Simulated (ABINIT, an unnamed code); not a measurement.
# BaZrO3 (Pm-3m): response to strain, field and displacements, part 3 of 4

Aim: elastic and dielectric response of BaZrO3 (Pm-3m).

ABINIT 10.8.3; DFT LDA, scalar-relativistic, plane waves, PseudoDojo norm-conserving pseudopotentials.

So far, mean static dielectric tensor (ions relaxed, fixed cell): step 7 (zone-centre analysis) 62.7. The relaxed cell has a = 4.150 Å (conventional setting).

**8. Sum rules set otherwise (asr 0)**

Without the rule the raw error of the acoustic modes shows.

Contents of anaddb.abi:

```
ddb_filepath "gamma_DDB"
output_file "anaddb.abo"
outdata_prefix "anaddb"
asr 0
chneut 0
enunit 2
eivec 1
nph1l 1
qph1l 0.0 0.0 0.0 1.0
dieflag 3
nph2l 3
qph2l 
    1.0 0.0 0.0 0.0
    0.0 0.0 1.0 0.0
    1.0 1.0 1.0 0.0
elaflag 3
instrflag 1
```

Contents of mrgddb.in:

```
gamma_DDB
merged
2
dfpt_gammao_DS2_DDB
gso_DDB
```

Started as:

```console
mrgddb < mrgddb.in > mrgddb.log
OMP_NUM_THREADS=1 anaddb anaddb.abi > anaddb.log
```

anaddb.abo, the main output file:

```text
[banners, grids, parts of the stress and lines that vanish by symmetry left out]
-outvars_anaddb: echo values of input variables ----------------------

 Flags :
[...]
Dielectric Tensor and Effective Charges
[...]
Effective charge tensors after
[...]
Phonon wavevector (reduced coordinates) :  0.00000  0.00000  0.00000
 Phonon energies in Hartree :
[...]
Phonon energies in meV     :
-  6.090848E-02  6.090851E-02  6.090859E-02  1.215192E+01  1.215192E+01
-  1.215192E+01  2.157463E+01  2.157463E+01  2.157463E+01  2.425495E+01
-  2.425495E+01  2.425495E+01  6.503512E+01  6.503512E+01  6.503512E+01
 Phonon frequencies in cm-1    :
-  4.912600E-01  4.912602E-01  4.912609E-01  9.801186E+01  9.801186E+01
-  9.801186E+01  1.740111E+02  1.740111E+02  1.740111E+02  1.956294E+02
-  1.956294E+02  1.956294E+02  5.245436E+02  5.245436E+02  5.245436E+02
 Phonon frequencies in Thz     :
-  1.472760E-02  1.472761E-02  1.472763E-02  2.938322E+00  2.938322E+00
-  2.938322E+00  5.216721E+00  5.216721E+00  5.216721E+00  5.864822E+00
-  5.864822E+00  5.864822E+00  1.572542E+01  1.572542E+01  1.572542E+01
 Phonon energies in Kelvin  :
-  7.068136E-01  7.068139E-01  7.068148E-01  1.410172E+02  1.410172E+02
-  1.410172E+02  2.503631E+02  2.503631E+02  2.503631E+02  2.814670E+02
-  2.814670E+02  2.814670E+02  7.547012E+02  7.547012E+02  7.547012E+02
[...]
-  1  0.00000000E+00  0.00000000E+00  1.40846997E-03
-     0.00000000E+00  0.00000000E+00  0.00000000E+00
-  2  0.00000000E+00  0.00000000E+00  1.40840934E-03
-     0.00000000E+00  0.00000000E+00  0.00000000E+00
-  3  0.00000000E+00  0.00000000E+00  1.40831199E-03
-     0.00000000E+00  0.00000000E+00  0.00000000E+00
-  4  0.00000000E+00  0.00000000E+00  1.40831199E-03
-     0.00000000E+00  0.00000000E+00  0.00000000E+00
-  5  0.00000000E+00  0.00000000E+00  1.40835542E-03
-     0.00000000E+00  0.00000000E+00  0.00000000E+00
[...]
-  1  0.00000000E+00 -1.40846997E-03  0.00000000E+00
-     0.00000000E+00  0.00000000E+00  0.00000000E+00
-  2  0.00000000E+00 -1.40840934E-03  0.00000000E+00
-     0.00000000E+00  0.00000000E+00  0.00000000E+00
-  3  0.00000000E+00 -1.40831199E-03  0.00000000E+00
-     0.00000000E+00  0.00000000E+00  0.00000000E+00
-  4  0.00000000E+00 -1.40835542E-03  0.00000000E+00
-     0.00000000E+00  0.00000000E+00  0.00000000E+00
-  5  0.00000000E+00 -1.40831199E-03  0.00000000E+00
-     0.00000000E+00  0.00000000E+00  0.00000000E+00
[...]
-  1  1.40846997E-03  0.00000000E+00  0.00000000E+00
-     0.00000000E+00  0.00000000E+00  0.00000000E+00
-  2  1.40840934E-03  0.00000000E+00  0.00000000E+00
-     0.00000000E+00  0.00000000E+00  0.00000000E+00
-  3  1.40835542E-03  0.00000000E+00  0.00000000E+00
-     0.00000000E+00  0.00000000E+00  0.00000000E+00
-  4  1.40831199E-03  0.00000000E+00  0.00000000E+00
-     0.00000000E+00  0.00000000E+00  0.00000000E+00
[...]
-  5  1.39250768E-03  0.00000000E+00  0.00000000E+00
-     0.00000000E+00  0.00000000E+00  0.00000000E+00
[...]
-     1          0.000000     0.000000     0.004268     0.004268
-     2          0.000000    -0.004268     0.000000     0.004268
[...]
-   1     Real    0.0000E+00  0.0000E+00  1.8066E-10  0.0000E+00  0.0000E+00  0.0000E+00  1.8066E-10
[...]
-   2     Real    0.0000E+00  1.8066E-10  0.0000E+00  0.0000E+00  0.0000E+00  0.0000E+00  1.8066E-10
[...]
-   3     Real    1.8066E-10  0.0000E+00  0.0000E+00  0.0000E+00  0.0000E+00  0.0000E+00  1.8066E-10
[...]
-   4     Real    0.0000E+00  3.2502E-13  2.9828E-04 -1.5399E-14 -4.6650E-10  9.8461E-09  2.9828E-04
[...]
-   5     Real    9.9988E-14  2.9828E-04  3.2502E-13  5.4612E-09 -1.8027E-13 -9.8461E-09  2.9828E-04
[...]
-   6     Real    2.9828E-04  9.9987E-14  0.0000E+00 -5.4611E-09  4.6668E-10  0.0000E+00  2.9828E-04
[...]
-   7     Real    0.0000E+00  0.0000E+00  0.0000E+00  0.0000E+00  0.0000E+00  0.0000E+00  0.0000E+00
[...]
-   8     Real    0.0000E+00  0.0000E+00  0.0000E+00  0.0000E+00  0.0000E+00  0.0000E+00  0.0000E+00
[...]
-   9     Real    0.0000E+00  0.0000E+00  0.0000E+00  0.0000E+00  0.0000E+00  0.0000E+00  0.0000E+00
[...]
-  10     Real    0.0000E+00  3.8937E-14  4.9863E-04  0.0000E+00 -5.9473E-10  4.4063E-09  4.9863E-04
[...]
-  11     Real    2.0087E-13  4.9863E-04  3.8937E-14 -1.0008E-08  8.8438E-14 -4.4063E-09  4.9863E-04
[...]
-  12     Real    4.9863E-04  2.0087E-13  0.0000E+00  1.0008E-08  5.9464E-10  1.1935E-14  4.9863E-04
[...]
-  13     Real    0.0000E+00  0.0000E+00  5.2344E-04  0.0000E+00  0.0000E+00  0.0000E+00  5.2344E-04
[...]
-  14     Real    0.0000E+00  5.2344E-04  0.0000E+00  8.6170E-10  0.0000E+00  0.0000E+00  5.2344E-04
[...]
-  15     Real    5.2344E-04  0.0000E+00  0.0000E+00 -8.6170E-10  0.0000E+00  0.0000E+00  5.2344E-04
[...]
Phonon at Gamma, with non-analyticity in the
[...]
Phonon energies in Hartree :
[...]
Phonon energies in meV     :
[...]
Phonon frequencies in cm-1    :
[...]
Phonon frequencies in Thz     :
[...]
Phonon energies in Kelvin  :
[...]
-  1.982579E+02  2.503631E+02  2.503631E+02  2.503631E+02  2.814670E+02
-  2.814670E+02  5.267872E+02  7.547012E+02  7.547012E+02  1.026661E+03
[...]
-  1  0.00000000E+00  0.00000000E+00  1.40846997E-03
-     0.00000000E+00  0.00000000E+00  0.00000000E+00
-  2  0.00000000E+00  0.00000000E+00  1.40840934E-03
-     0.00000000E+00  0.00000000E+00  0.00000000E+00
-  3  0.00000000E+00  0.00000000E+00  1.40831199E-03
-     0.00000000E+00  0.00000000E+00  0.00000000E+00
-  4  0.00000000E+00  0.00000000E+00  1.40831199E-03
-     0.00000000E+00  0.00000000E+00  0.00000000E+00
-  5  0.00000000E+00  0.00000000E+00  1.40835542E-03
-     0.00000000E+00  0.00000000E+00  0.00000000E+00
[...]
Phonon at Gamma, with non-analyticity in the
[...]
Phonon energies in Hartree :
[...]
Phonon energies in meV     :
-  6.090851E-02  6.090859E-02  6.136387E-02  1.215192E+01  1.215192E+01
-  1.708454E+01  2.157463E+01  2.157463E+01  2.157463E+01  2.425495E+01
-  2.425495E+01  4.539501E+01  6.503512E+01  6.503512E+01  8.847076E+01
 Phonon frequencies in cm-1    :
-  4.912602E-01  4.912609E-01  4.949330E-01  9.801186E+01  9.801186E+01
[...]
Phonon frequencies in Thz     :
[...]
Phonon energies in Kelvin  :
[...]
Phonon at Gamma, with non-analyticity in the
[...]
Phonon energies in Hartree :
[...]
Phonon energies in meV     :
[...]
Phonon frequencies in cm-1    :
[...]
Phonon frequencies in Thz     :
[...]
Phonon energies in Kelvin  :
[...]
-  1.982579E+02  2.503631E+02  2.503631E+02  2.503631E+02  2.814670E+02
-  2.814670E+02  5.267872E+02  7.547012E+02  7.547012E+02  1.026661E+03
[...]
-  4  1.11883335E-03  2.86685693E-03 -3.84208884E-04
-     0.00000000E+00  0.00000000E+00  0.00000000E+00
-  5  1.11883335E-03 -7.34624467E-04  1.49936729E-03
-     0.00000000E+00  0.00000000E+00  0.00000000E+00
[...]
Direction                     Dielectric constant
[...]
Elastic Tensor (clamped ion) (unit:10^2GP):
[...]
Elastic Tensor (relaxed ion) (unit:10^2GP):
[...]
0.0000000  -0.0000000   0.0000000  -0.0000000   1.1193573   0.0000000
   0.0000000   0.0000000  -0.0000000  -0.0000000   0.0000000   1.1193574
-
```

Numbers from this step:

```
mean static dielectric constant : 62.60
```

Zone-centre frequencies as printed; negative means imaginary. Modes:

```tsv
mode	frequency (cm⁻¹)
1	0.49
2	0.49
3	0.49
4	98.01
5	98.01
6	98.01
7	174
8	174
9	174
10	195.6
11	195.6
12	195.6
13	524.5
14	524.5
15	524.5
```

**9. A second program**

The same cell goes through another code at the same cutoff. The files are of one family, but the unnamed code's library holds files of its own making for some heavy elements, so those for Ba may differ. Its k mesh is centred on Γ.

This step: DFT LDA, scalar-relativistic, plane waves, norm-conserving pseudopotentials of its library (PseudoDojo's, some remade) (unnamed code).

Contents of input.yaml:

```yaml
crystal:
  lattice:
    - [4.1497159941, 0.0, 0.0]
    - [0.0, 4.1497159941, 0.0]
    - [0.0, 0.0, 4.1497159941]
  atoms:
    - { symbol: Ba, position: [0.0, 0.0, 0.0] }
    - { symbol: Zr, position: [0.5, 0.5, 0.5] }
    - { symbol: O, position: [0.0, 0.5, 0.5] }
    - { symbol: O, position: [0.5, 0.0, 0.5] }
    - { symbol: O, position: [0.5, 0.5, 0.0] }
kpoints:
  mp_grid: { grid: [6, 6, 6] }
hamiltonian:
  xc: lda
  pseudopotentials: { kind: nc, accuracy: standard }
scf:
  occupations: { method: fixed }
output:
  eigenvalues: true
basis:
  ecutwfc: 1197.301
phonons:
  method: dfpt
  dielectric: true
  rigid_motions: translations
```

Started as:

```console
dft run input.yaml --threads 16 --pin off --max-ram 32768MiB --backend cpu --events-out ev --progress --plain --runs-dir out
```

The log of the run:

```text
Engine: dft, aarch64-unknown-linux-gnu
Pseudopotentials: kind: nc
Pseudopotential: Ba, nc, valence charge 10, recommended cutoff 770 eV (normal), Ba.nc.paw (PseudoDojo's, or run here from an input of PseudoDojo's; its table is named by hamiltonian.pseudopotentials.accuracy)
Pseudopotential: Zr, nc, valence charge 12, recommended cutoff 952.398519 eV (normal), Zr.nc.paw (PseudoDojo's, or run here from an input of PseudoDojo's; its table is named by hamiltonian.pseudopotentials.accuracy)
Pseudopotential: O, nc, valence charge 6, recommended cutoff 1142.878222 eV (normal), O.nc.paw (PseudoDojo's, or run here from an input of PseudoDojo's; its table is named by hamiltonian.pseudopotentials.accuracy)
Functional definition: SPW92
  exchange = slater_x
  correlation = pw_c
Crystal: 5 atoms, lattice volume = 71.459 Å³
Basis set: ecut = 1197.301 eV, 6763 PW (Γ), exchange–correlation on 96×96×96 points (8 copies of the dense FFT grid, shifted against one another)
Bands: 25, of which v1, the nominal top of the filled ones, is band 20 counted from 1 (19 counted from 0)
Symmetry: 48 space group operations
k-points: 80 of 216 (irreducible under 2 space group operations, time reversal used)
Non-local potential: Ba, projectors of the file, l = 0: 2, l = 1: 2, l = 2: 2, l = 3: 2
Non-local potential: Zr, projectors of the file, l = 0: 2, l = 1: 2, l = 2: 2
Non-local potential: O, projectors of the file, l = 0: 2, l = 1: 2, l = 2: 1
Initial density: superposition of atomic densities (chi_scale 0.1, normalization cell, long waves kept (reshape's long-wave potential 0.00 eV rms))
Initial wavefunctions: pseudopotential atomic-orbital guess
Functional: x = slater, c = lda
SCF iter   1: F=—  HF=-3501.866672 eV  |F-HF|=—  |Δ(HF+E_count)|=         —  Δρ=5.11e-2  dr2=1.23e0  ethr=3.10e-3  ⟨swp⟩=7.4  Hψ=9280  notcnv=0  defer=184
preconditioner: auto → Resta (q_TF=auto, 2.477 Å⁻¹)  ε∞=3.8  [insulator: Δε(μ)=2.893 eV  Ē_g=16.150 eV  n_scr=18 (ndim 8)  ℏωp=27.1 eV  f_vac=0.000  ε∞_Penn≈3.8]
SCF iter   2: F=—  HF=-3501.552610 eV  |F-HF|=—  |Δ(HF+E_count)|=   3.14e-1  Δρ=2.30e-2  dr2=3.49e-1  ethr=3.08e-3  ⟨swp⟩=3.3  Hψ=3594  notcnv=0  defer=200
SCF iter   3: F=—  HF=-3501.459410 eV  |F-HF|=—  |Δ(HF+E_count)|=   9.32e-2  Δρ=1.35e-2  dr2=8.99e-2  ethr=8.73e-4  ⟨swp⟩=3.9  Hψ=3613  notcnv=0  defer=211
SCF iter   4: F=—  HF=-3501.438639 eV  |F-HF|=—  |Δ(HF+E_count)|=   2.08e-2  Δρ=2.41e-3  dr2=1.78e-3  ethr=2.25e-4  ⟨swp⟩=3.2  Hψ=3470  notcnv=0  defer=215
SCF iter   5: F=—  HF=-3501.438917 eV  |F-HF|=—  |Δ(HF+E_count)|=   2.78e-4  Δρ=6.62e-4  dr2=1.44e-4  ethr=4.46e-6  ⟨swp⟩=2.9  Hψ=3771  notcnv=0  defer=232
SCF iter   6: F=—  HF=-3501.438899 eV  |F-HF|=—  |Δ(HF+E_count)|=   1.85e-5  Δρ=1.19e-4  dr2=3.77e-6  ethr=3.60e-7  ⟨swp⟩=2.4  Hψ=3337  notcnv=0  defer=229
SCF iter   7: F=—  HF=-3501.439070 eV  |F-HF|=—  |Δ(HF+E_count)|=   1.72e-4  Δρ=1.98e-5  dr2=1.67e-7  ethr=9.43e-9  ⟨swp⟩=2.4  Hψ=3657  notcnv=0  defer=229
SCF iter   8: F=—  HF=-3501.439070 eV  |F-HF|=—  |Δ(HF+E_count)|=   6.43e-9  Δρ=4.48e-6  dr2=9.64e-9  ethr=4.19e-10  ⟨swp⟩=2.2  Hψ=3252  notcnv=0  defer=229
SCF iter   9: F=—  HF=-3501.439070 eV  |F-HF|=—  |Δ(HF+E_count)|=   1.16e-9  Δρ=5.53e-7  dr2=1.48e-10  ethr=2.41e-11  ⟨swp⟩=2.0  Hψ=3496  notcnv=0  defer=229
SCF iter  10: F=-3501.439070 eV  HF=-3501.439070 eV  |F-HF|=2.05e-11  |Δ(HF+E_count)|=  3.41e-11  Δρ=2.29e-7  dr2=2.45e-11  ethr=1.00e-12  ⟨swp⟩=23.0  Hψ=20877  notcnv=0
SCF 1 converged in 10 iterations: F = -3501.439070 eV  dr2 = 2.45e-11
DFPT response loops at Γ: preconditioner auto → none (the input reference at scf.mixing.eps_inf says where Resta's filter doesn't serve); β = 0.50; Broyden in place of MSR1
── the response to a field inside a basis, on 6×6×6 k-points: an SCF that follows is theirs, and a resumed run solves both again ──
Bands: 21, of which v1, the nominal top of the filled ones, is band 20 counted from 1 (19 counted from 0)
k-points: 10 of 216
Initial density: handed on by an earlier stage of this run
Initial wavefunctions: pseudopotential atomic-orbital guess (no wavefunctions were taken with the density)
Eigensolver: Dense (10 Hₖ)
SCF iter   1: F=—  HF=-3501.428433 eV  |F-HF|=—  |Δ(HF+E_count)|=         —  Δρ=1.65e-4  dr2=2.02e-6  ethr=1.00e-1
preconditioner: auto → Resta (q_TF=auto, 2.477 Å⁻¹)  ε∞=4.3  [insulator: Δε(μ)=3.604 eV  Ē_g=15.011 eV  n_scr=18 (ndim 8)  ℏωp=27.1 eV  f_vac=0.000  ε∞_Penn≈4.3]
SCF iter   2: F=—  HF=-3501.428435 eV  |F-HF|=—  |Δ(HF+E_count)|=   1.90e-6  Δρ=8.54e-5  dr2=4.84e-7  ethr=5.06e-9
SCF iter   3: F=—  HF=-3501.428436 eV  |F-HF|=—  |Δ(HF+E_count)|=   7.67e-7  Δρ=1.84e-5  dr2=1.47e-7  ethr=1.21e-9
SCF iter   4: F=-3501.428436 eV  HF=-3501.428436 eV  |F-HF|=3.40e-10  |Δ(HF+E_count)|=   2.07e-8  Δρ=1.69e-6  dr2=6.86e-10  ethr=3.68e-10
SCF 1 converged in 4 iterations: F = -3501.428436 eV  dr2 = 6.86e-10
DFPT response loops at Γ: mixed as the last ones told, above
SCF converged after 10 iterations
Free energy (F): -3501.439070 eV
Harris-Foulkes:  -3501.439070 eV  (|F-HF|=2.05e-11)
Internal energy: -3501.439070 eV  (E = F + TS)
E sigma→0 (E₀):  -3501.439070 eV
Fermi energy:    9.909283 eV
--- Per-component energies (eV) ---
  E_band       = -82.450107
  E_kinetic    = 1476.723951
  E_local      = -2160.658484  (includes V_loc(G=0)·N_el)
  E_nonlocal   = 34.463150
  E_hartree    = 660.435586
  E_xc         = -791.606171
  E_vxc        = -753.849743  (∫ρ·V_xc dr)
  E_ewald      = -2720.797102
  E_smearing   = -0.000000  (= −TS)
  E_closure    = -0.000000  (closes the sum)
  Σ components = -3501.439070   (vs F -3501.439070, Δ=0.00e0)
--- Band table (eV; the first three rows and the last of 80) ---
  k-point 0: bands = [... 16 lower, 8.8555, 9.7592, 9.7592, 9.7592, 13.1105, 13.1105, 13.1105, 14.5914, ... 1 higher]
  k-point 1: bands = [... 16 lower, 8.6569, 9.0699, 9.6731, 9.6731, 13.1973, 13.7506, 13.7506, 15.0329, ... 1 higher]
  k-point 2: bands = [... 16 lower, 8.3114, 8.3341, 9.5702, 9.5702, 13.3921, 15.0358, 15.0358, 15.9510, ... 1 higher]
  k-point 79: bands = [... 16 lower, 7.3954, 9.9093, 9.9093, 9.9093, 16.0687, 16.0687, 16.0687, 17.1417, ... 1 higher]
--- Phonons (Γ-DFPT): 4 representative perturbations + reference, on 80 of 216 k-points (Σ response iterations 13) ---
  k mesh reduced under 2 symmetry operations, with k and −k counted as one. Each operation leaves every solved perturbation unchanged. A smaller set is not considered because the run solves the response to a homogeneous field
  ASR residual: 3.580e-4 → 0.000e0 eV/Å²; symmetrization residual: 3.370e-6 eV/Å²
  ASR residual per site (eV/Å²): 9.56e-5 2.39e-4 3.58e-4 3.58e-4 3.58e-4
  Γ frequencies (cm⁻¹): 0.00 0.00 0.00 88.73 88.73 88.73 167.14 167.14 167.14 193.10 193.10 193.10 524.52 524.52 524.52
  ε∞ (high-frequency dielectric tensor):
        4.894045    -0.000000     0.000000
       -0.000000     4.894045     0.000000
        0.000000     0.000000     4.894045
  ε⁰ (static dielectric tensor: ions relaxed, cell fixed):
       74.568695    -0.000000     0.000000
       -0.000000    74.568695    -0.000000
        0.000000    -0.000000    74.568695
  ε⁰ − ε∞ (ionic part):
       69.674650    -0.000000     0.000000
       -0.000000    69.674650    -0.000000
        0.000000    -0.000000    69.674650
  softest optical mode at Γ: 88.73 cm⁻¹; the repairs (sum rule, projections) moved no ω² at Γ by more than (2.64 cm⁻¹)²
  Born effective charges Z* (e; rows j = field, columns β = displacement):
    site 0:
         2.74515   -0.00000   -0.00000
         0.00000    2.74515    0.00000
         0.00000   -0.00000    2.74515
    site 1:
         6.09968   -0.00000   -0.00000
         0.00000    6.09968    0.00000
         0.00000    0.00000    6.09968
    site 2:
        -4.78028    0.00000    0.00000
         0.00000   -2.03227    0.00000
         0.00000   -0.00000   -2.03227
    site 3:
        -2.03227   -0.00000   -0.00000
        -0.00000   -4.78028    0.00000
         0.00000   -0.00000   -2.03227
    site 4:
        -2.03227    0.00000    0.00000
        -0.00000   -2.03227    0.00000
         0.00000   -0.00000   -4.78028
  Z* charge neutrality: 8.621e-3 e pre-enforcement
  solved inside a basis spanned on kpoints, on 6×6×6 k-points, its susceptibility summed on 10×10×10: ε∞ is read to err by 1.5e-2, Z* by 3.2e-2 e (field_mesh: kpoints solves on kpoints); Z* is corrected for what the basis lacks
  optical modes at Γ without the LO–TO term, one row a degenerate level:
      ω (cm⁻¹)  modes    IR ((D/Å)²/amu)
         88.73      3            40.6349
        167.14      3             0.0000
        193.10      3            59.7093
        524.52      3            66.2722
  optical modes at Γ + LO–TO along q̂ = [1.0000, 0.0000, 0.0000]:
      ω (cm⁻¹)  modes    IR ((D/Å)²/amu)
         88.73      2            27.0899
        135.30      1             0.1493
        167.14      3             0.0000
        193.10      2            39.8062
        363.63      1             6.4536
        524.52      2            44.1815
        713.06      1            48.9359
  optical modes at Γ + LO–TO along q̂ = [0.0000, 1.0000, 0.0000]:
      ω (cm⁻¹)  modes    IR ((D/Å)²/amu)
         88.73      2            27.0899
        135.30      1             0.1493
        167.14      3             0.0000
        193.10      2            39.8062
        363.63      1             6.4536
        524.52      2            44.1815
        713.06      1            48.9359
  optical modes at Γ + LO–TO along q̂ = [0.0000, 0.0000, 1.0000]:
      ω (cm⁻¹)  modes    IR ((D/Å)²/amu)
         88.73      2            27.0899
        135.30      1             0.1493
        167.14      3             0.0000
        193.10      2            39.8062
        363.63      1             6.4536
        524.52      2            44.1815
        713.06      1            48.9359
```

The job ended after 34 s (16 threads; peak memory 3.2 GiB).

Read from the output:

| Item | Value |
| --- | --- |
| gap on the k-mesh | 3.201 eV |
| sum-rule residual before enforcement | 3.58e-4 eV/Å² |
| miss of the charge sum rule | 0.008621 e |
| estimated error of the dielectric tensor | 0.01479 |
| estimated error of the Born charges | 0.03211 e |
| lowest optical zone-centre mode | 88.73 cm⁻¹ |
| mean high-frequency dielectric constant | 4.894 |
| largest Born charge in size (third of the trace) | 6.100 e |
| mean static dielectric constant | 74.57 |
| highest mode moved by the LO-TO term | 713.1 cm⁻¹ |

Transverse modes. Infrared lines, with heights relative to the strongest:

```tsv
position (cm⁻¹)	label	IR intensity ((D/Å)²/amu), degenerate modes summed, relative
89	T1u	61
167	T2u	0.0
193	T1u	90
524	T1u	100
```

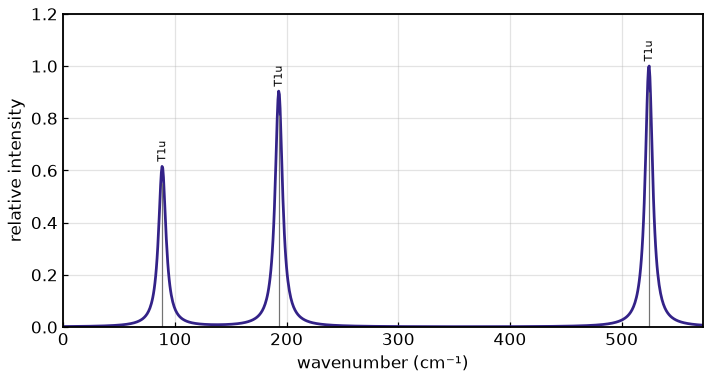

The infrared spectrum, broadened with Lorentzians of width 8 cm⁻¹; bars mark the lines.

**10. The two compared: ABINIT PseudoDojo and the unnamed code, library NC**

Worked out from the results:

| Item | Value |
| --- | --- |
| root-mean-square difference | 5.9 cm⁻¹ |
| largest difference | 9.27 cm⁻¹ |

Optical modes, paired by symmetry label. Frequencies side by side, by row:

```tsv
q (reciprocal lattice)	mode	ABINIT PseudoDojo (cm⁻¹)	unnamed code, library NC (cm⁻¹)
0 0 0	4	98	88.73
0 0 0	5	98	88.73
0 0 0	6	98	88.73
0 0 0	7	174	167.1
0 0 0	8	174	167.1
0 0 0	9	174	167.1
0 0 0	10	195.6	193.1
0 0 0	11	195.6	193.1
0 0 0	12	195.6	193.1
0 0 0	13	524.5	524.5
0 0 0	14	524.5	524.5
0 0 0	15	524.5	524.5
```

The two runs side by side. Further quantities:

```tsv
quantity	ABINIT PseudoDojo	unnamed code, library NC
mean ε∞	4.886	4.894
largest Born charge in size (e; the first before, the second after the charge sum rule)	6.107	6.1
summed IR intensity ((D/Å)²/amu)	166.7	166.6
```

At the zone centre the largest difference (acoustic modes at Γ apart) is 2 % of the highest mode, but 9 % of the mode at 98 cm⁻¹ on which it sits.

(Part 3 of 4 ends here.)

[Host names and launcher messages were left out of these logs when they were recorded.]

[Logs are printed without paths, hosts, clocks, repeated set-up lines and the standing remarks that a program may print on its own settings, such as how far it seeks lower states.]

[Hosts, paths, dates, database ids (printed as entryN), source tags and the programs' standing remarks are cut or masked in the printed files.]
